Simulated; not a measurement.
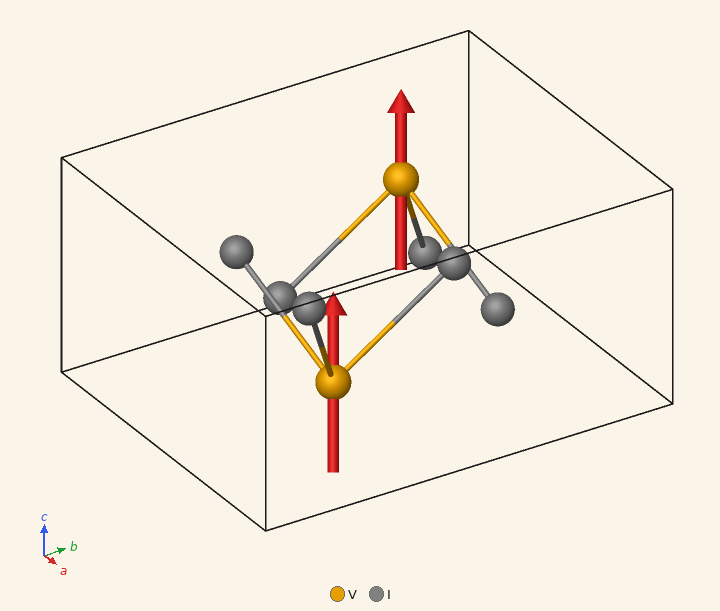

The crystal in a ball-and-stick representation, seen slightly off an axis. The wireframe shows the simulation cell. Arrows are the site magnetic moments above 0.25 μB (those induced on non-metal atoms are left out); longer means larger, and red and blue are up and down (without spin-orbit coupling the axis itself is arbitrary).

This is the state reached for VI₃. Electronic-structure method: DFT PBEsol, scalar-relativistic, plane waves, PAW. Parameters: E_cut = 420 eV, 6×6×10 k-mesh, Gaussian smearing of 0.1 eV, collinear spins.

> What is the magnetic arrangement?

Ferromagnetic (within this cell). Site moments: 2 V +1.9 μB. The net spin moment of the whole cell is 4.0 μB.

The starting point was a structure listed in the Materials Project. It was relaxed at fixed volume with DFT PBEsol, scalar-relativistic, plane waves, PAW.

Cost: the PBEsol fixed-volume relaxation behind this (8 atoms in its input) took 4.6 min of wall time on 2 threads of Intel Xeon 6975P-C (Granite Rapids), with a peak memory of 1.7 GiB. The host was shared, so the time is rough. The program was a development build.
